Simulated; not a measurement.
# InSe (model structure) sheet: optical absorption, part 2 of 2

A sheet has no bulk dielectric constant, so the results for InSe (model structure) are given per area. The structure is a model built here, which may or may not match a known phase.

DFT, PBE, plane-wave PAW, default files, scalar-relativistic, independent-particle optical response without local fields.

So far: The structure; Relaxation.

### Step 3. Ground state and bands

First the ground state: is it a metal or has it a gap?

This step: DFT, PBE, plane-wave PAW, default files, scalar-relativistic, ground state.

The cell differs from the one that the last finished run ended in (c 34.062 → 20.370 Å).

Contents of input.yaml:

```yaml
crystal:
  lattice:
    - [7.0741549538, 0.0, 0.0]
    - [3.5370774769, 2.0421326334, 0.0]
    - [0.0, 0.0, 20.37]
  atoms:
    - { symbol: In, position: [0.6666666667, 0.0, 0.4306633401] }
    - { symbol: In, position: [0.6666666667, 0.0, 0.5693366599] }
    - { symbol: Se, position: [0.0, 0.0, 0.3680777748] }
    - { symbol: Se, position: [0.0, 0.0, 0.6319222252] }
kpoints:
  mp_grid: { grid: [13, 13, 1] }
  band_path:
    path:
      - [0.0, 0.0, 0.0]
      - [-0.5, -0.5, 0.0]
      - [0.0, -0.33333333, 0.0]
      - [0.0, 0.0, 0.0]
    npoints: 20
scf:
  occupations: { method: fermi_dirac, width: 0.05 }
  n_extra_bands: 8
hamiltonian:
  xc: pbe
  pseudopotentials: { kind: paw }
output:
  forces: true
  stress: true
  populations: true
  write_bands: true
  write_density: true
  write_potential: true
  elf: true
  volumetric_format: npy
```

Command:

```console
> dft run input.yaml --threads 4 --pin off --max-ram 8192MiB --backend cpu --events-out ev --progress --plain --runs-dir out
```

Numbers of over 12 decimals in the logs are rounded to 6 here.

Log:

```text
[...]
Crystal: 4 atoms, lattice volume = 294.272 Å³
Basis set: ecut = 420 eV, 5733 PW (Γ), exchange–correlation on 96×60×288 points (8 copies of the dense FFT grid, shifted against one another)
Bands: 37, of which v1, the nominal top of the filled ones, is band 29 counted from 1 (28 counted from 0)
Symmetry: 12 space group operations
[...]
k-points: 21 of 169 (time reversal used)
[...]
SCF iter   1: F=—  HF=-22135.941495 eV  |F-HF|=—  |Δ(HF+E_count)|=         —  Δρ=1.41e-3  dr2=1.15e-2  ethr=1.77e-3  ⟨swp⟩=7.3  Hψ=3675  notcnv=0  defer=8
[...]
SCF iter   6: F=-22135.940335 eV  HF=-22135.940335 eV  |F-HF|=1.67e-7  |Δ(HF+E_count)|=   3.25e-6  Δρ=5.10e-6  dr2=8.79e-8  ethr=1.72e-10  ⟨swp⟩=15.4  Hψ=6629  notcnv=0
SCF 1 converged in 6 iterations: F = -22135.940335 eV  dr2 = 8.79e-8
[...]
NSCF: frozen V_eff on 61 k-points
WARN: The input density's exchange-correlation potential varies sharply where the density is thin. Do not read a vacuum level from v_tot or v_xc, or from such a field of the output density. On a cell that repeats whose density bears no net charge and no dipole along the vacuum's axis use v_es (v_loc + v_h of the components); under efield.dipole_correction with no amplitude use v_es + v_field, which holds any external [...]
SCF converged after 6 iterations
Free energy (F): -22135.940335 eV
[...]
Internal energy: -22135.940335 eV  (E = F + TS)
E sigma→0 (E₀):  -22135.940335 eV
Entropy (-TS):   -0.000000 eV (-0.000 meV/atom)
Fermi energy:    -0.173838 eV
[...]
--- Forces (eV/Å), atoms counted from 1 ---
  atom   1  In    -0.00000000     0.00000000    -0.00070604
  atom   2  In    -0.00000000     0.00000000     0.00070604
  atom   3  Se     0.00000000     0.00000000     0.00057922
  atom   4  Se     0.00000000     0.00000000    -0.00057922
  max |Σ_I F_I| component: 2.02e-18 eV/Å
--- Stress (GPa, compression-positive) ---
       -0.004987       0.000000       0.000000
        0.000000      -0.004987       0.000000
        0.000000       0.000000      -0.000691
  P = ⅓ Tr σ = -0.0036 GPa (-0.036 kbar)
--- Band table (eV; the first three rows and the last of 21) ---
  k-point 0: bands = [... 25 lower, -1.5493, -1.4770, -1.4770, -1.0261, 0.4443, 1.6621, 3.9210, 3.9210, ... 4 higher]
  k-point 1: bands = [... 25 lower, -2.1942, -1.7739, -1.6736, -0.9557, 1.1681, 2.4399, 3.1408, 4.0656, ... 4 higher]
  k-point 2: bands = [... 25 lower, -2.6159, -2.4517, -2.2620, -1.0583, 1.8400, 2.3722, 3.2505, 4.0649, ... 4 higher]
  k-point 20: bands = [... 25 lower, -2.6700, -2.2623, -2.1165, -1.2194, 1.5479, 1.5810, 3.5892, 3.7721, ... 4 higher]
--- Löwdin populations: 4 sites ---
  site symbol       q [e]
     0     In     12.7483
     1     In     12.7483
     2     Se     16.1946
     3     Se     16.1946
  spilling = 0.001967 (of n_electrons = 58.000000)
```

It took 15 s on 4 threads of Intel Xeon Platinum 8259CL at 2.50GHz (Skylake/Cascade Lake), shared host; peak memory 0.95 GiB.

The column dr2 measures how far the density is from self-consistency, as an energy; F and HF (Harris–Foulkes) agree once it is small.

This step gave:

```
free energy                  : -22135.9403 eV
Fermi energy                 : -0.1738 eV
gap by band count            : 1.400 eV
electrons                    : 58
symmetry operations          : 12
gap on the path              : 1.399 eV
least direct gap on the path : 1.470 eV
```

There is a gap, 1.40 eV on the path, so no carriers' term is needed.

The electronic bands at the labelled points (eV, zero at the Fermi level; v1 is the highest filled band, c1 the lowest empty one):

```
point     v4     v3     v2     v1    c1    c2    c3    c4
    Γ  -1.38  -1.30  -1.30  -0.85  0.62  1.84  4.09  4.09
    M  -2.37  -2.32  -2.19  -1.70  1.39  1.48  3.38  3.67
    K  -3.52  -2.50  -2.06  -1.86  1.81  2.17  3.23  4.27
    Γ  -1.38  -1.30  -1.30  -0.85  0.62  1.84  4.09  4.09
```

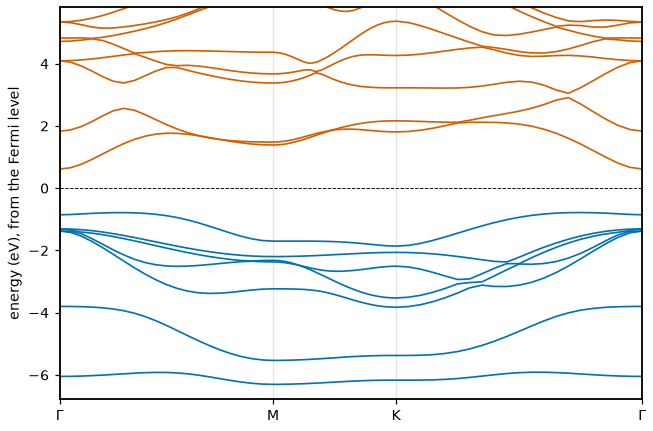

Electronic bands along the path; lines of filled and empty bands in two colours.

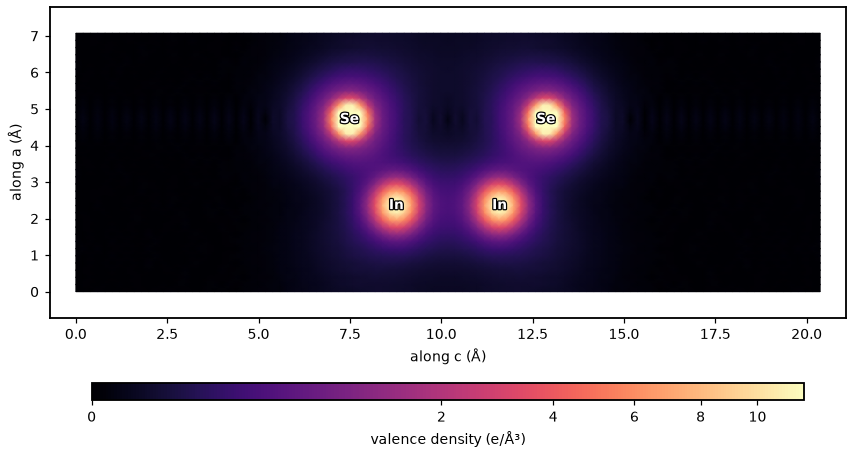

Valence density in the ca plane at fractional y = 0.000, with atoms of In and Se within 0.2 Å of it. It is the smooth field of the valence electrons, not physical close to the nuclei. The map starts off the cell's origin, so that atoms lie inside it. The colour scale is stretched toward low values.

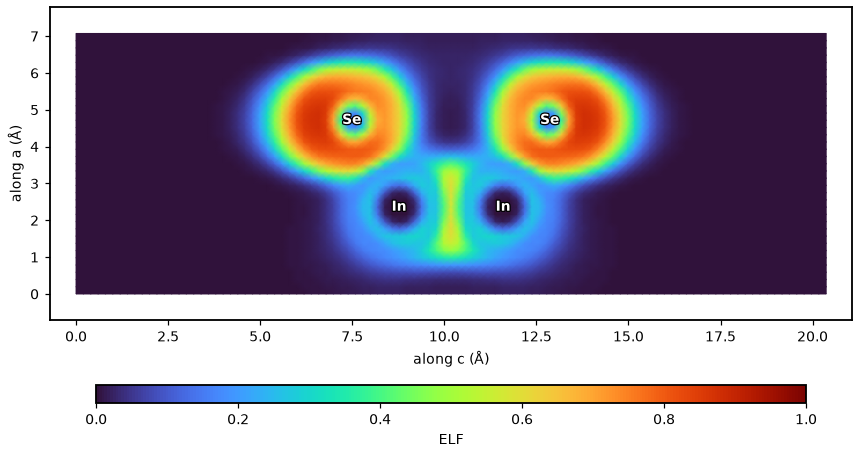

ELF in the ca plane at fractional y = 0.000, with atoms of In and Se within 0.2 Å of it. It is the smooth field of the valence electrons, not physical close to the nuclei. The map starts off the cell's origin, so that atoms lie inside it.

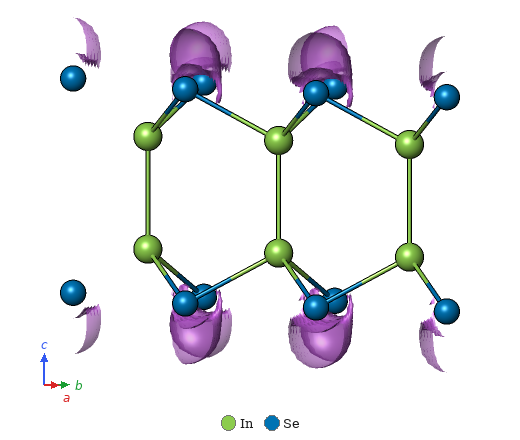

Surface of ELF = 0.8. 1×2×1 cells are drawn. Bonds to atoms that aren't drawn are left out.

### Step 4. Spectrum

With the density converged, the vertical transitions are summed over the zone.

This step: DFT, PBE, plane-wave PAW, default files, scalar-relativistic, independent-particle optical response without local fields.

input.yaml, the sections that differ from step 3:

```yaml
kpoints:
  mp_grid: { grid: [13, 13, 1] }
scf:
  occupations: { method: fixed }
output:
  optics:
    e_range: [0, 10]
    de: 0.05
    sigma: 0.1
    nscf_kmesh: { grid: [24, 24, 1] }
    bands: { spectra_wanted_up_to: 10 }
# crystal, hamiltonian: as in step 3
```

Log:

```text
[...]
Crystal: 4 atoms, lattice volume = 294.272 Å³
Basis set: ecut = 420 eV, 5733 PW (Γ)
Bands: 35, of which v1, the nominal top of the filled ones, is band 29 counted from 1 (28 counted from 0)
Symmetry: 12 space group operations
[...]
k-points: 21 of 169 (time reversal used)
[...]
SCF iter   1: F=—  HF=-22135.941273 eV  |F-HF|=—  |Δ(HF+E_count)|=         —  Δρ=1.39e-3  dr2=1.10e-2  ethr=1.77e-3  ⟨swp⟩=5.7  Hψ=2744  notcnv=0  defer=84
[...]
SCF iter   9: F=-22135.940326 eV  HF=-22135.940326 eV  |F-HF|=2.18e-11  |Δ(HF+E_count)|=  3.75e-10  Δρ=5.26e-8  dr2=9.64e-12  ethr=1.00e-12  ⟨swp⟩=11.2  Hψ=3655  notcnv=0
SCF 1 converged in 9 iterations: F = -22135.940326 eV  dr2 = 9.64e-12
[...]
output.optics: what the bands over the 63 summed would add to eps1, eps2 and the energy-loss function is held between a lower and an upper bound (9 Lanczos steps). eps1, eps2 and their loss function (loss_summed_bands) are given on every row as the summed bands alone make them. Along an axis, on a row where the two bounds hold the loss function to about 1 % of the greater of itself and 0.5 % of |1/eps|, its cell (loss_completed) is given, with the completed eps1 and eps2 that it is formed of (a cell that is left empty reads nan in the table and null in the record). The two bounds hold it so along every axis on all 201 rows up to 10.000 eV. [rest of the remark cut]
SCF converged after 9 iterations
Free energy (F): -22135.940326 eV
[...]
Internal energy: -22135.940326 eV  (E = F + TS)
E sigma→0 (E₀):  -22135.940326 eV
Fermi energy:    -0.955751 eV
[...]
--- Band table (eV; the first three rows and the last of 21) ---
  k-point 0: bands = [... 25 lower, -1.5493, -1.4770, -1.4770, -1.0261, 0.4442, 1.6621, 3.9211, 3.9211, ... 2 higher]
  k-point 1: bands = [... 25 lower, -2.1942, -1.7739, -1.6736, -0.9558, 1.1681, 2.4398, 3.1408, 4.0656, ... 2 higher]
  k-point 2: bands = [... 25 lower, -2.6159, -2.4517, -2.2620, -1.0583, 1.8400, 2.3722, 3.2505, 4.0648, ... 2 higher]
  k-point 20: bands = [... 25 lower, -2.6700, -2.2623, -2.1165, -1.2195, 1.5479, 1.5809, 3.5892, 3.7720, ... 2 higher]
```

Wall time 88 s (4 threads); peak memory 1.9 GiB.

This step gave:

```
static polarisability along x                         : 5.099 Å
onset (0.5 % absorbance, or the direct gap if higher) : 1.855 eV
strongest absorbance peak                             : 4.190 eV
peak absorbance                                       : 24.89 %
least direct gap on the mesh                          : 1.470 eV
bands summed                                          : 63
spectra valid up to                                   : 14.84 eV
program's estimate of the k-sum error in Im epsilon   : 0.76 %
electrons in the f-sum                                : 20.47
```

The absorbance of the free sheet, E ∥ x or y has structure finer than the step of the table below, so its rows give means over 1 eV, whole bins alone (the curve runs from 0 to 10 eV). Peaks (eV: height): 4.2: 24.9, 5.0: 16.7, 6.1: 21.4, 8.9: 9.56.

Table of absorbance of the free sheet, E ∥ x or y by photon energy; means over each step:

```
photon energy (eV)  absorbance of the free sheet, E ∥ x or y (%)
                 1                                             0
                 2                                          1.56
                 3                                          7.21
                 4                                          22.1
                 5                                          14.0
                 6                                          17.0
                 7                                          11.3
                 8                                          7.65
                 9                                          7.16
```

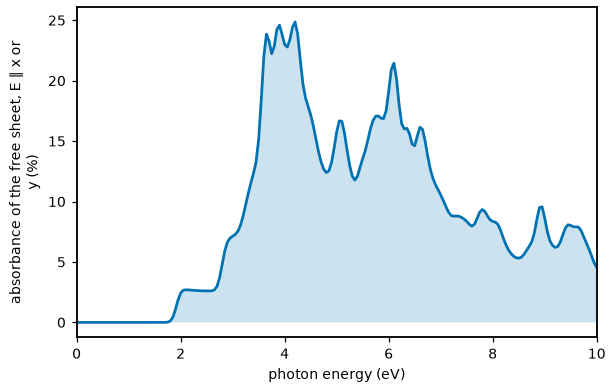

Absorbance of the free sheet, E ∥ x or y, plotted against photon energy.

The Im polarisability per area, E ∥ x or y has structure finer than the step of the table below, so its rows give means over 0.5 eV, whole bins alone (the curve runs from 0 to 10 eV). Peaks (eV: height): 3.65: 14.0, 6.10: 7.17.

Im polarisability per area, E ∥ x or y against photon energy; means over each step:

```
photon energy (eV)  Im polarisability per area, E ∥ x or y (Å)
               1.5                                     0.00111
               2.0                                        1.40
               2.5                                        1.76
               3.0                                        3.95
               3.5                                        9.30
               4.0                                        12.5
               4.5                                        7.49
               5.0                                        5.35
               5.5                                        4.66
               6.0                                        6.03
               6.5                                        4.48
               7.0                                        2.71
               7.5                                        1.96
               8.0                                        1.79
               8.5                                        1.14
               9.0                                        1.47
               9.5                                        1.36
```

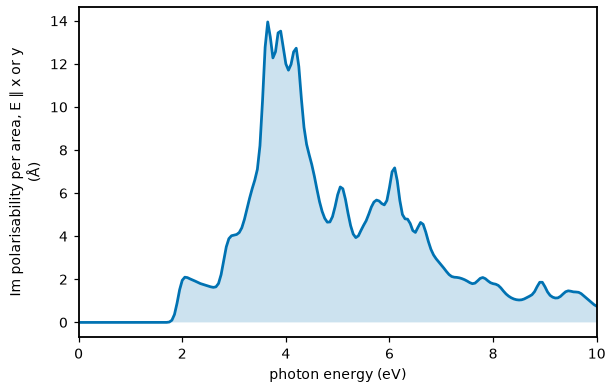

Im polarisability per area, E ∥ x or y against photon energy.

Re polarisability per area, E ∥ x or y against photon energy:

| photon energy (eV) | Re polarisability per area, E ∥ x or y (Å) |
| --- | --- |
| 0.0 | 5.10 |
| 0.5 | 5.19 |
| 1.0 | 5.48 |
| 1.5 | 6.15 |
| 2.0 | 7.65 |
| 2.5 | 7.24 |
| 3.0 | 8.66 |
| 3.5 | 11.5 |
| 4.0 | 1.56 |
| 4.5 | -2.85 |
| 5.0 | -0.123 |
| 5.5 | 0.0642 |
| 6.0 | -0.298 |
| 6.5 | -2.57 |
| 7.0 | -3.15 |
| 7.5 | -2.31 |
| 8.0 | -2.13 |
| 8.5 | -1.60 |
| 9.0 | -1.79 |
| 9.5 | -1.48 |
| 10.0 | -1.59 |

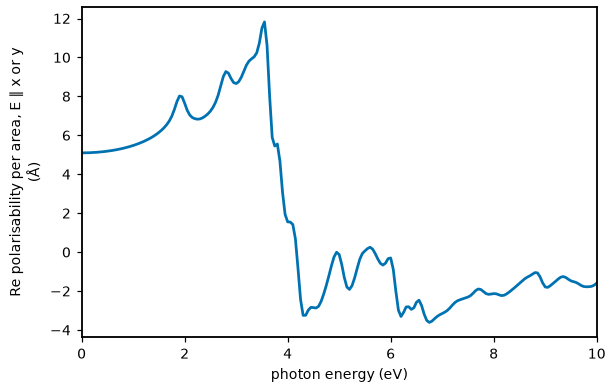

Re polarisability per area, E ∥ x or y against photon energy.

### Step 5. Static response with local fields

Perturbation theory gives the static response with local fields and the functional's kernel, and it needs no empty bands.

This step: DFT, PBE, plane-wave PAW, default files, scalar-relativistic, static field response by perturbation theory with local fields.

input.yaml, the sections that differ from step 4:

```yaml
crystal:
  lattice:
    - [7.0741549538, 0.0, 0.0]
    - [3.5370774769, 2.0421326334, 0.0]
    - [0.0, 0.0, 20.37]
  atoms:
    - { symbol: In, position: [0.6666666667, 0.0, 0.4306633401] }
    - { symbol: In, position: [0.6666666667, 0.0, 0.5693366599] }
    - { symbol: Se, position: [0.0, 0.0, 0.3680777748] }
    - { symbol: Se, position: [0.0, 0.0, 0.6319222252] }
  periodic: [true, true, false]
dielectric: {}
# kpoints, scf, hamiltonian: as in step 4
# output: removed
```

Log:

```text
[...]
Warning: crystal.symmetry: narrowed to the stabiliser of the run's FFT grids — unitary ops 12 → 6. A dielectric: run reduces its k-points by its symmetry operations and, unless it solves one direction alone, fills in the field directions that it does not solve by them, which is exact only for operations that map its FFT grids onto themselves: under any other, a row that it fills in would bear another direction's share of the grids' error, or an atom's Born charges a like atom's. Excluded: 6 operations. The run can therefore solve more perturbations, solve them on more k-points, or both, and cost more. [rest of the remark cut]
[...]
Crystal: 4 atoms, lattice volume = 499.108 Å³
Basis set: ecut = 420 eV, 9679 PW (Γ), exchange–correlation on 96×96×480 points (8 copies of the dense FFT grid, shifted against one another)
Bands: 35, of which v1, the nominal top of the filled ones, is band 29 counted from 1 (28 counted from 0)
Symmetry: 12 space group operations
k-points: 49 of 169 (irreducible under 2 space group operations, time reversal used)
[...]
SCF iter   1: F=—  HF=-22135.941172 eV  |F-HF|=—  |Δ(HF+E_count)|=         —  Δρ=1.07e-3  dr2=1.08e-2  ethr=1.77e-3  ⟨swp⟩=6.8  Hψ=6972  notcnv=0  defer=195
[...]
SCF iter   9: F=-22135.940337 eV  HF=-22135.940337 eV  |F-HF|=2.73e-10  |Δ(HF+E_count)|=   6.12e-9  Δρ=1.06e-7  dr2=4.41e-11  ethr=1.00e-12  ⟨swp⟩=19.7  Hψ=9881  notcnv=0
SCF 1 converged in 9 iterations: F = -22135.940337 eV  dr2 = 4.41e-11
[...]
DFPT response loops at Γ: preconditioner auto → none (the input reference at scf.mixing.eps_inf says where Resta's filter doesn't serve); β = 0.50; Broyden in place of MSR1
── the response to a field inside a basis, on 14×14×1 k-points: an SCF that follows is theirs, and a resumed run solves both again ──
Bands: 30, of which v1, the nominal top of the filled ones, is band 29 counted from 1 (28 counted from 0)
k-points: 56 of 196 (irreducible under 2 space group operations, time reversal used)
[...]
Eigensolver: Dense (56 Hₖ)
SCF iter   1: F=—  HF=-22135.908129 eV  |F-HF|=—  |Δ(HF+E_count)|=         —  Δρ=4.94e-5  dr2=4.93e-6  ethr=1.00e-1
[...]
SCF iter   4: F=-22135.908136 eV  HF=-22135.908136 eV  |F-HF|=2.46e-8  |Δ(HF+E_count)|=   8.53e-8  Δρ=1.84e-6  dr2=5.02e-8  ethr=1.59e-9
SCF 1 converged in 4 iterations: F = -22135.908136 eV  dr2 = 5.02e-8
[...]
SCF converged after 9 iterations
Free energy (F): -22135.940337 eV
[...]
Internal energy: -22135.940337 eV  (E = F + TS)
E sigma→0 (E₀):  -22135.940337 eV
Fermi energy:    -5.936040 eV
[...]
--- Band table (eV; the first three rows and the last of 49) ---
  k-point 0: bands = [... 25 lower, -6.5296, -6.4573, -6.4573, -6.0064, -4.5361, -3.3182, -1.0592 (-1.0592°), -1.0592 (-1.0592°), ... 2 higher]
  k-point 1: bands = [... 25 lower, -7.1745, -6.7542, -6.6539, -5.9360, -3.8122, -2.5405, -1.8394, -0.9146 (-0.9146°), ... 2 higher]
  k-point 2: bands = [... 25 lower, -7.5962, -7.4320, -7.2423, -6.0386, -3.1403, -2.6081, -1.7298, -0.9154 (-0.9154°), ... 2 higher]
  k-point 48: bands = [... 25 lower, -7.6414, -7.3048, -7.1386, -6.0822, -3.2654, -3.0336, -1.2964, -1.1339, ... 2 higher]
  ° read free of the cell's end (the report's vacuum.weakly_bound_levels)
--- Dielectric response (ions clamped): 3 representative field directions + reference, inside a basis on a mesh of 196 k-points (Σ response iterations 18) ---
  ε∞ (high-frequency dielectric tensor):
        2.699931     0.000000     0.000000
        0.000000     2.699931     0.000000
        0.000000     0.000000     1.210460
  α∞ (the layer's polarisability for a field applied outside it; Å, Gaussian; ε∞ is over the cell's 34.549 Å):
        4.673660     0.000000     0.000000
        0.000000     4.673660     0.000000
        0.000000     0.000000     0.578622
  Born effective charges Z* (e; rows j = field, columns β = displacement):
    site 0:
         2.44650   -0.00000   -0.00000
         0.00000    2.44650   -0.00000
         0.00000   -0.00000    0.16842
    site 1:
         2.44650   -0.00000    0.00000
         0.00000    2.44650    0.00000
        -0.00000    0.00000    0.16842
    site 2:
        -2.44650    0.00000   -0.00000
        -0.00000   -2.44650    0.00000
        -0.00000   -0.00000   -0.16842
    site 3:
        -2.44650    0.00000    0.00000
        -0.00000   -2.44650   -0.00000
         0.00000    0.00000   -0.16842
  Z* charge neutrality: 5.881e-3 e pre-enforcement
  solved inside a basis spanned on kpoints, on 14×14×1 k-points, its susceptibility summed on 14×20×1: ε∞ is read to err by 1.2e-2, Z* by 1.9e-2 e (field_mesh: kpoints solves on kpoints); Z* is corrected for what the basis lacks
```

It took 4 min on 4 threads; peak memory 4.2 GiB.

This step gave:

| Quantity | Value |
| --- | --- |
| static polarisability along x | 4.674 Å |

Polarisability per area with local fields (Å):

```
4.67 0.00 0.00
0.00 4.67 0.00
0.00 0.00 0.58
```

Diagonal elements. Born, by row:

```
atom  Z*xx (e)  Z*yy (e)  Z*zz (e)
 In1     2.446     2.446     0.168
 In2     2.446     2.446     0.168
 Se3    -2.446    -2.446    -0.168
 Se4    -2.446    -2.446    -0.168
```

The principal values of the polarisability per area with local fields are 0.58, 4.67 and 4.67 Å.

### Step 6. Outcome

- gap on the path: 1.40 eV
- least direct gap on the path: 1.47 eV
- static polarisability along x: 5.10 Å
- onset (0.5 % absorbance, or the direct gap if higher): 1.86 eV
- strongest absorbance peak: 4.19 eV
- peak absorbance: 24.9 %
- static polarisability along x (static response with local fields): 4.67 Å

In words: At this level (PBE, independent particles) the InSe sheet has a static in-plane polarisability of 5.10 Å (4.67 Å with local fields) and absorbs 2.7 % of green light at normal incidence. The gap is indirect (1.40 eV), so absorption without phonons can begin only at the direct gap of 1.47 eV. In the base run the highest peak of the absorbance is 24.9 % of normally incident light, at 4.19 eV (E ∥ x, up to 10 eV). With local fields and the functional's kernel the static response is 4.67 against 5.10 for independent particles (-8 %). In the base spectrum excitons and phonon-assisted transitions are missing, and so are local fields; PBE gaps are as a rule too small, which pulls the onset down and the polarisability up. In the base run ε includes the program's bounded estimate of what the bands above those summed add. Spin-orbit coupling is left out although heavy atoms are present. In the base run the cell is 20.4 Å high, and the in-plane polarisability is (ε − 1) times that height over 4π; a run in another cell uses its own height. Besides steps told in other documents, this task had 2 steps that the program refused or didn't finish and 1 step that ran out of time; those not told in a step above aren't shown.

[Logs are printed without paths, hosts, clocks, repeated set-up lines and the standing remarks that a program may print on its own settings, such as how far it seeks lower states.]

[Hosts, paths, dates, database ids (printed as entryN), source tags and the programs' standing remarks are cut or masked in the printed files.]
